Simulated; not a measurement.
**Formation energy and levels of the substitutional impurity Br_F in LiF (Fm-3m)**

Wanted: the transition levels of a substitutional impurity in LiF (Fm-3m), from a cell of 54 host atoms with 1 F taken out and 1 Br put in.

Method: place-levels on PBEsol runs: charge-transition levels and formation energies with image-charge correction and potential alignment at the atomic sites; PAW set soft_1.

### Step 1. Set-up

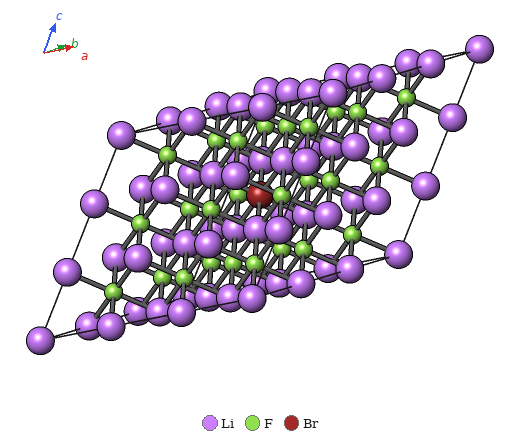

The starting structure, seen from a free direction (lithium purple, fluorine green, bromine red). Bonds to atoms that aren't drawn are left out. Some periodic images of atoms are drawn too.

The cell holds 54 atoms: 27 Li, 26 F and 1 Br. Its edges and angles: a = 8.499 Å, b = 8.499 Å, c = 8.499 Å, α = 60.0°, β = 60.0°, γ = 60.0°. It derives from LiF (space group Fm-3m). Nearest the centre at fractional (0.500, 0.500, 0.500): Br28 at 0.00 Å, Li29 at 2.00 Å, Li35 at 2.00 Å, Li51 at 2.00 Å, Li47 at 2.00 Å, Li45 at 2.00 Å, Li33 at 2.00 Å, F12 at 2.83 Å.

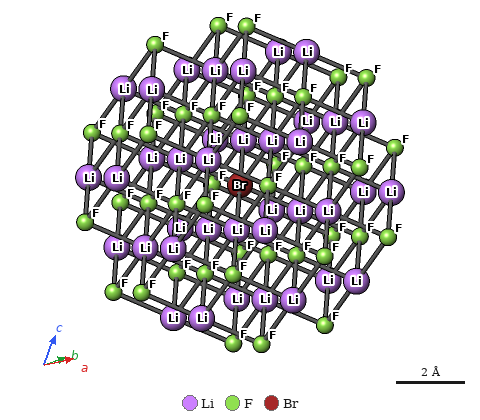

The atoms within 5 Å of the centre.

Coordinates:

```xyz
54
Lattice="0.0000 6.0099 6.0099 6.0099 0.0000 6.0099 6.0099 6.0099 0.0000" Properties=species:S:1:pos:R:3 pbc="T T T"
Li    0.0000    0.0000    0.0000
F     2.0033    2.0033    2.0033
Li    2.0033    2.0033    0.0000
F     4.0066    4.0066    2.0033
Li    4.0066    4.0066    0.0000
F     6.0099    6.0099    2.0033
Li    2.0033    0.0000    2.0033
F     4.0066    2.0033    4.0066
Li    4.0066    2.0033    2.0033
F     6.0099    4.0066    4.0066
Li    6.0099    4.0066    2.0033
F     8.0132    6.0099    4.0066
Li    4.0066    0.0000    4.0066
F     6.0099    2.0033    6.0099
Li    6.0099    2.0033    4.0066
F     8.0132    4.0066    6.0099
Li    8.0132    4.0066    4.0066
F    10.0165    6.0099    6.0099
Li    0.0000    2.0033    2.0033
F     2.0033    4.0066    4.0066
Li    2.0033    4.0066    2.0033
F     4.0066    6.0099    4.0066
Li    4.0066    6.0099    2.0033
F     6.0099    8.0132    4.0066
Li    2.0033    2.0033    4.0066
F     4.0066    4.0066    6.0099
Li    4.0066    4.0066    4.0066
Br    6.0099    6.0099    6.0099
Li    6.0099    6.0099    4.0066
F     8.0132    8.0132    6.0099
Li    4.0066    2.0033    6.0099
F     6.0099    4.0066    8.0132
Li    6.0099    4.0066    6.0099
F     8.0132    6.0099    8.0132
Li    8.0132    6.0099    6.0099
F    10.0165    8.0132    8.0132
Li    0.0000    4.0066    4.0066
F     2.0033    6.0099    6.0099
Li    2.0033    6.0099    4.0066
F     4.0066    8.0132    6.0099
Li    4.0066    8.0132    4.0066
F     6.0099   10.0165    6.0099
Li    2.0033    4.0066    6.0099
F     4.0066    6.0099    8.0132
Li    4.0066    6.0099    6.0099
F     6.0099    8.0132    8.0132
Li    6.0099    8.0132    6.0099
F     8.0132   10.0165    8.0132
Li    4.0066    4.0066    8.0132
F     6.0099    6.0099   10.0165
Li    6.0099    6.0099    8.0132
F     8.0132    8.0132   10.0165
Li    8.0132    8.0132    8.0132
F    10.0165   10.0165   10.0165
```

The host's dielectric constants go in as inputs: 2.09 for the electrons alone, 9.46 with the ions, from a response run on this crystal (DFPT, PBEsol) at that run's own cell.

The cell's shortest repeat is 8.5 Å.

### Step 2. The runs of each charge state

A transition level is the Fermi level at which two charge states cost the same, so each charge needs its own total energy, at its own relaxed structure.

Random displacements of about 0.05 Å break the site symmetry at the start, so that the relaxation can reach a distorted minimum if there is one. Forces are taken at one point at (¼, ¼, ¼). The cell holds 1 electron more than the neutral one, with a uniform background that keeps it neutral on the whole. The electron count is odd, so at least one spin is unpaired; this run locks the moment at 1 μB.

The sampling was tested on the host first: at the k-points planned (1x1x1 shifted 0.25 0.25 0.25) its energy lies 0.006 eV an atom from the dense-mesh value, under the bound of 0.02 eV set for this test; that bounds the host's error, not the defect's.

One state's input; the others differ in charge, spin, start and seed, and in occupations where the table says so.

File qm1_M1.relax/input.yaml:

```yaml
crystal:
  lattice:
    - [0.0, 2.00329385, 2.00329385]
    - [2.00329385, 0.0, 2.00329385]
    - [2.00329385, 2.00329385, 0.0]
  atoms:
    - { symbol: Li, position: [0.0, 0.0, 0.0] }
    - { symbol: F, position: [0.5, 0.5, 0.5] }
  supercell: [3, 3, 3]
  defects: [{ substitution: { at: 27, symbol: Br } }]
total_charge: -1
basis:
  ecutwfc: 420
  xc_grid: 2
hamiltonian:
  xc: pbesol
  pseudopotentials: { kind: paw, paw: { folder: soft_1 }, xc_functional: pbe }
kpoints:
  mp_grid: { grid: [1, 1, 1], shift: [0.25, 0.25, 0.25] }
magnetization:
  spin_polarized: true
  initial_magnetization: 1
  spin_locking: { lock_magnetization: hard }
scf:
  occupations: { method: fixed }
  max_iter: 80
output:
  forces: true
  charged_corrections: { epsilon: 2.09, static_epsilon: 9.46 }
relax:
  f_tol: 0.02
  max_steps: 80
  random_displacement: { amplitude: 0.05, seed: 5046 }
checkpoint:
  write: "../qm1_M1.relax.run"
  compress: false
  write_wavefunctions: true
  write_every: 100000
```

The run is started by

```
> dft run input.yaml --threads 4 --pin off --max-ram 7536MiB --backend cpu --events-out ev --progress --plain --runs-dir out
```

The relaxed structure is kept and the sampling changed to a 2×2×2 shifted mesh.

The run of this state that the levels use, under PBEsol:

File qm1_M1.point/input.yaml:

```yaml
crystal:
  checkpoint: "../qm1_M1.relax.run"
  host: checkpoint
total_charge: -1
basis:
  ecutwfc: 420
  xc_grid: 2
hamiltonian:
  xc: pbesol
  pseudopotentials: { kind: paw, paw: { folder: soft_1 }, xc_functional: pbe }
kpoints:
  mp_grid: { grid: [2, 2, 2], shift: [0.5, 0.5, 0.5] }
magnetization:
  spin_polarized: true
  initial_magnetization: 1
  spin_locking: { lock_magnetization: hard }
scf:
  occupations: { method: fermi_dirac, width: 0.01 }
  max_iter: 80
output:
  forces: true
  eigenvalues: true
  charged_corrections:
    epsilon: 2.09
    static_epsilon: 9.46
    defect_position: [0.5, 0.5, 0.5]
  eigenstates: { localisation: true }
  populations: true
  efg: {}
  band_densities: [{ bands: [v1, v1] }, { bands: [c1, c1] }]
  write_density: true
  write_potential: true
  volumetric_format: npy
checkpoint:
  read: "../qm1_M1.relax.run"
  write: "../qm1_M1.point.run"
  compress: false
  write_wavefunctions: false
  write_every: 100000
```

Relaxations under PBEsol at one point at (¼, ¼, ¼); times on 4 threads of Arm Neoverse V1, shared host:

| charge | moment (μB) | occupations | outcome | steps | largest displacement against the far atoms (Å) | time |
| --- | --- | --- | --- | --- | --- | --- |
| −1 | 1 | fixed | converged | 5 | 0.25 | 37 s |
| 0 | 0 | fixed | converged | 5 | 0.25 | 18 s |
| +1 | 1 | fixed | not converged | - | - | 46 s |
| +1 | 1 | fermi-dirac | converged | 9 | 0.33 | 92 s |

Single points under PBEsol at a 2×2×2 shifted mesh; times on 4 threads of Arm Neoverse V1, shared host:

| charge | moment (μB) | occupations | outcome | time |
| --- | --- | --- | --- | --- |
| −1 | 1 | fermi-dirac | converged | 70 s |
| 0 | 0 | fermi-dirac | converged | 29 s |
| +1 | 1 | fermi-dirac | converged | 67 s |

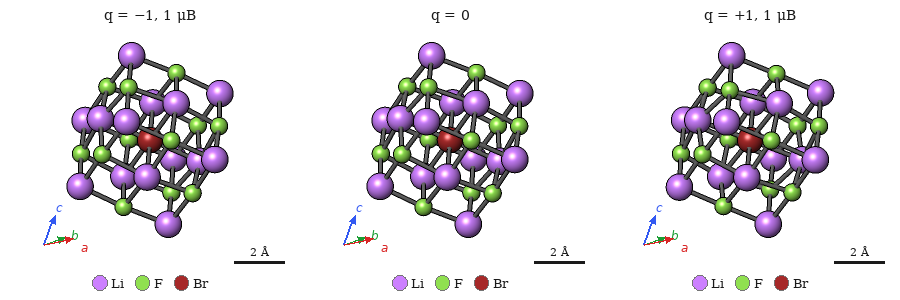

The structures near the centre after relaxation with PBEsol, by charge.

Distances (Å) from Br28 to the nearest atoms after relaxation with PBEsol:

| charge | moment (μB) | 1. | 2. | 3. | 4. | 5. | 6. |
| --- | --- | --- | --- | --- | --- | --- | --- |
| −1 | 1 | Li 2.26 | Li 2.26 | Li 2.26 | Li 2.26 | Li 2.26 | Li 2.26 |
| 0 | 0 | Li 2.26 | Li 2.26 | Li 2.26 | Li 2.26 | Li 2.26 | Li 2.26 |
| +1 | 1 | Li 2.29 | Li 2.29 | Li 2.32 | Li 2.32 | Li 2.32 | Li 2.32 |

### Step 3. place-levels, PBEsol

A charged cell interacts with its images and the background, and its potential has another zero than the host's. place-levels removes the first by a point-charge model, screened by the static dielectric constant since the ions have relaxed around the charge, and the second by comparing potentials at atoms far from the defect.

The host is a run of the defect-free crystal in the same cutoffs, grids and k-points, so that basis and sampling errors cancel in part in the differences. The host is run in a cell of 2 atoms on a matching mesh. Its band edges are searched through the zone by a band path, so the gap is smaller than, or equal to, that on the mesh. Chemical potentials are energies per atom of F (F2 molecule) and Br (solid Br2 (Cmce)), run with the same functional and cutoff.

File levels.point.yaml:

```yaml
host:
  run: host.point.run
states: [qm1_M1.point.run, q0.point.run, qp1_M1.point.run]
geometry_from:
  qm1_M1.point.run: qm1_M1.relax.run
  q0.point.run: q0.relax.run
  qp1_M1.point.run: qp1_M1.relax_smeared.run
chemical_potentials:
  F:
    energy: -797.650638
    dataset: "<sha256 of the dataset>"
  Br:
    energy: -2736.484622
    dataset: "<sha256 of the dataset>"
epsilon: 2.09
static_epsilon: 9.46
vertical:
  - { from: qm1_M1.point.run, to: qm1_M1.point_neutral.run }
  - { from: qp1_M1.point.run, to: qp1_M1.point_neutral.run }
```

The run is started by

```
> dft place-levels levels.point.yaml -- --threads 4 --pin off --max-ram 7536MiB
```

Numbers of over 12 decimals in the logs are rounded to 6 here.

Output:

```text
[... repeated set-up lines and file paths are left out, and long positions are rounded to six places ...]
(+1/0) 1.083 eV above the valence edge, 7.974 eV under the conduction edge
(0/-1) 9.126 eV above the valence edge (+9.893 eV without the band-filling correction), in the conduction band
formation energy of charge +1: +4.398 eV with the Fermi level at the valence edge
formation energy of charge 0: +5.481 eV with the Fermi level at the valence edge
formation energy of charge -1: +14.607 eV with the Fermi level at the valence edge
vertical -1 to 0: no energy, since no alignment is typed
  the change from vertical[0].from (qm1_M1.point.run) to vertical[0].to (qm1_M1.point_neutral.run): by its potential at epsilon 2.09 it stands at 0.000 0.000 1.000, with an rms radius of about 4.0 Å (2.3 2.3 2.3 Å across the planes of the cell's vectors); [...]
vertical +1 to 0: no energy, since no alignment is typed
  the change from vertical[1].from (qp1_M1.point.run) to vertical[1].to (qp1_M1.point_neutral.run): by its potential at epsilon 2.09 it stands at 0.500 0.501 0.499, with an rms radius of about 2.1 Å (0.7 1.3 1.4 Å across the planes of the cell's vectors); [...]
  edges by pbesol, gap 9.057 eV; the host is sampled to repeats of 17.00 Å
  the defect's cells are sampled to repeats of 17.00 Å, like sampling
  charge +1: -29112.5868 eV with its correction of +0.721 eV, at epsilon 9.46, aligned at sites: +0.4304 eV, mean over 21 atomic sites at or beyond 4.25 Å from the defect at [0.5000, 0.5000, 0.5000], with +0.000000 for the charge's moments and without [...]
  charge 0: +0.000 eV for its dipole among its images, +0.000 omitted
  charge -1: -29099.6176 eV with its correction of -0.252 eV, at epsilon 9.46, aligned at sites: +0.5427 eV, mean over 21 atomic sites at or beyond 4.25 Å from the defect at [0.5000, 0.5000, 0.5000], with +0.000000 for the charge's moments and without [...]
  of states[2] (qp1_M1.point.run): it parts from the run at its places by a charge that spreads by about 1.4 Å along one vector (1.2 Å or more is wide), by its potential at epsilon 2.09, taken for that of held ions (one typed too small widens it), where the [...]
  of states[1] (q0.point.run): its alignment with the host at atomic sites is doubtful: the cell is too small to show whether the defect's potential has decayed: take a larger one
  of states[0] (qm1_M1.point.run): it parts from the run at its places by a charge that spreads by about 2.3 Å along one vector (1.2 Å or more is wide), by its potential at epsilon 2.09, taken for that of held ions (one typed too small widens it), where the [...]
  of vertical[0].from (qm1_M1.point.run): its moments are held at its close (magnetization.spin_locking), by a field of 0.191 eV a Bohr magneton, and its energy and levels are of the state that this holds: a run that lets them go can end lower; [...]
  of vertical[1].from (qp1_M1.point.run): it parts from the run at its places by a charge that spreads by about 1.4 Å along one vector (1.2 Å or more is wide), by its potential at epsilon 2.09, taken for that of held ions (one typed too small widens it), [...]
```

Run time: 0.36 s. Hardware: 4 threads of Arm Neoverse V1, shared host.

Levels between the charges placed, in eV above the valence top:

|  | gap (eV) | (+1/0) | (0/−1) |
| --- | --- | --- | --- |
| PBEsol | 9.06 | 1.08 | 9.13 |

Corrections by state:

| charge | moment (μB) | image terms and alignment (eV) | band filling (eV) | ε used | over the lowest of its charge, as the program ranks them, band filling apart (eV) |
| --- | --- | --- | --- | --- | --- |
| +1 | 1.0 | 0.721 | - | 9.46 | 0.000 |
| 0 | 0.0 | 0.000 | - | - | 0.000 |
| −1 | 1.0 | -0.252 | -0.766 | 9.46 | 0.000 |

The charged structures listed were also run neutral, and place-levels reads from each pair, by the potential or the spins, how wide the charge is by which they differ; that can be the carrier of either run.

| charge | rms radius (Å) | spread where it is widest against the cell (Å) | wide from (Å) | reading |
| --- | --- | --- | --- | --- |
| +1 | 2.1 | 1.39 | 1.20 | wide |
| −1 | 4.0 | 2.29 | 1.20 | wide |

The neutral runs of these pairs need not share the spin of the lowest neutral state, and very wide values only mean spread over the cell.

From the program's caveats on the states, each cut to its opening words:

- charge +1 (1 μB): it parts from the run at its places by a charge that spreads by about 1.4 Å along one vector (1.2 Å or more is wide), by its potential at epsilon 2.09, taken [...]
- charge +1 (1 μB), 0, −1 (1 μB): its alignment with the host at atomic sites is doubtful: the cell is too small to show whether the defect's potential has decayed: take a larger one
- charge −1 (1 μB): it parts from the run at its places by a charge that spreads by about 2.3 Å along one vector (1.2 Å or more is wide), by its potential at epsilon 2.09, taken [...]
- charge −1 (1 μB): a band-filling correction moves a carrier to the host's band edge, which changes its energy by -0.766 eV
- charge −1 (1 μB): its moments are held at its close (magnetization.spin_locking), by a field of 0.191 eV a Bohr magneton, and its energy and levels are of the state that this [...]

Chemical potentials of the elements' reference phases, run alike. Formation energies (elemental references), with the Fermi level at the valence top and at the conduction bottom (gap 9.06 eV):

| charge | at valence top (eV) | at conduction bottom (eV) | correction included (eV) |
| --- | --- | --- | --- |
| +1 | 4.40 | 13.46 | 0.72 |
| 0 | 5.48 | 5.48 | 0.00 |
| −1 | 14.61 | 5.55 | -1.02 |

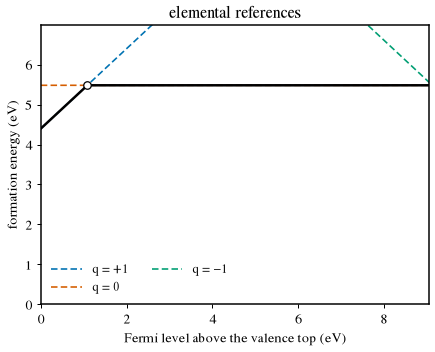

Formation energy against Fermi level; the thick line follows the lowest charge state and circles mark the transition levels.

The charge transition levels (eV, zero at the valence-band top of the host):

|  | conduction bottom | valence top |
| --- | --- | --- |
| Br_F | 9.06 | 0.00 |

|  | level | energy (eV) |
| --- | --- | --- |
| Br_F | (+1/0) | 1.08 |
| Br_F | (0/−1) | 9.13 |

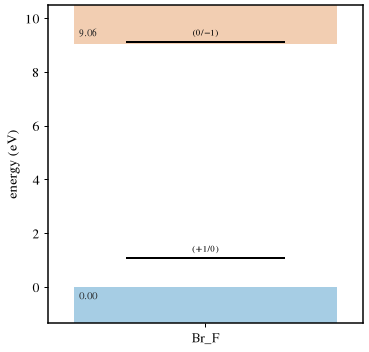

Charge transition levels. Shaded: valence and conduction bands.

### Step 4. Summary of results

| Item | Value |
| --- | --- |
| gap of the host | 9.06 eV (PBEsol) |
| level (plus 1/0) | 1.08 eV above the valence top |
| level (0/minus 1) | 9.13 eV above the valence top, past the conduction bottom (9.89 eV above the valence top without the band-filling term) |
| lowest of the charges placed, just above the valence top (0.02 eV) | +1 |
| lowest of the charges placed, just below the conduction bottom (0.02 eV) | 0 |
| lowest formation energy at mid-gap of the charges run, elemental references | 5.48 eV |

What this shows: Of the charges placed (−1, 0 and +1), the lowest changes at 1.08 eV (+1/0) above the valence top, in a gap of 9.06 eV. Charges above +1 were not placed, so these runs say nothing of levels that involve them. States placed: +1 at 1 μB; 0 at 0 μB; −1 at 1 μB. Other spin states or structures, where not listed, weren't placed. The program finds carriers beyond a band edge of the host and adds a band-filling term at charge −1 (-0.77 eV); steps to such a charge show no bound level, and a defect level inside a band would be read the same way. Br is taken at its element; compounds, which aren't counted here, bound the chemical potentials and would shift these formation energies. The program doubts the alignment of potentials for at least one state, a sign that the cell is small. Keep in mind: the images are only 8.5 Å apart; PBEsol makes the gap too small and tends to spread out bound carriers; where a gas molecule sets a chemical potential or the host's formation energy, its binding is uncorrected.

[Logs are printed without paths, hosts, clocks, repeated set-up lines and the standing remarks that a program may print on its own settings, such as how far it seeks lower states.]

[Hosts, paths, dates, database ids (printed as entryN), source tags and the programs' standing remarks are cut or masked in the printed files.]

[Where a table of states has a column of steps, it counts the stored structures, which are thinned; the runs took as many ionic steps or more.]

[A defect's name tells the site on which it was built; relaxed atoms can leave that site.]

[For some hosts the program warned that the k-mesh of the response run may be too coarse for force constants and the static dielectric constant; such warnings are not shown here.]
